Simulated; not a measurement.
# CdCl₂: Seebeck coefficient of holes by PBEsol and LDA

CdCl₂ (space group P4̄m2, No. 115); a = 3.986 Å and c = 5.658 Å. The same cell, computed in the unnamed code with PBEsol and LDA; rigid bands, constant relaxation time.

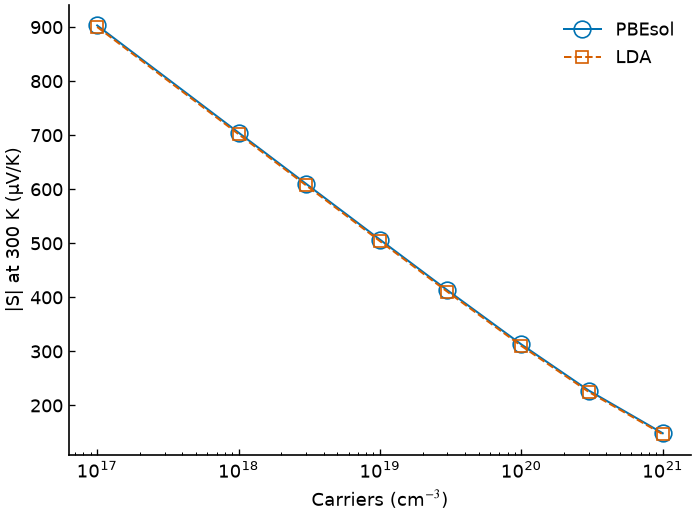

| functional | gap (eV) | |S| at 10²⁰ cm⁻³ (µV/K) |
| --- | --- | --- |
| PBEsol | 3.12 | 313 |
| LDA | 2.91 | 310 |

The gap ranges from 2.91 to 3.12 eV, but |S| of holes at 10²⁰ cm⁻³ differs by only 3 µV/K: with one kind of carrier S depends on the shape of its own band edge, not on the gap. Spin–orbit coupling is left out; it would split the bands at the edges, which can change the curves for holes most. CdCl₂ normally takes another structure (R3̄m).

Wall times in the study that this comes from, which may hold more runs than are used here (unnamed code, CdCl2, 3 atoms, cutoff 420 eV), all on 2 threads of Intel Xeon Platinum 8259CL at 2.50GHz (Skylake/Cascade Lake), shared host:

| run | level | k-mesh | dense mesh | runs | wall time |
| --- | --- | --- | --- | --- | --- |
| SCF | PBEsol | 4×4×4 | – | 1 | 2.5 s |
| cell relaxation | PBEsol | 6×6×6 | – | 2 | 40 to 80 s each |
| SCF, dense-mesh levels and bands, from a saved state | PBEsol | 6×6×6 | 10×10×6 | 1 | 26 s |
| SCF and states at listed k-points, from a saved state | PBEsol | 6×6×6 | – | 1 | 14 s |
| SCF | LDA | 6×6×6 | – | 1 | 8.8 s |
| SCF, dense-mesh levels and bands, from a saved state | LDA | 6×6×6 | 10×10×6 | 1 | 26 s |
| SCF and states at listed k-points, from a saved state | LDA | 6×6×6 | – | 1 | 14 s |
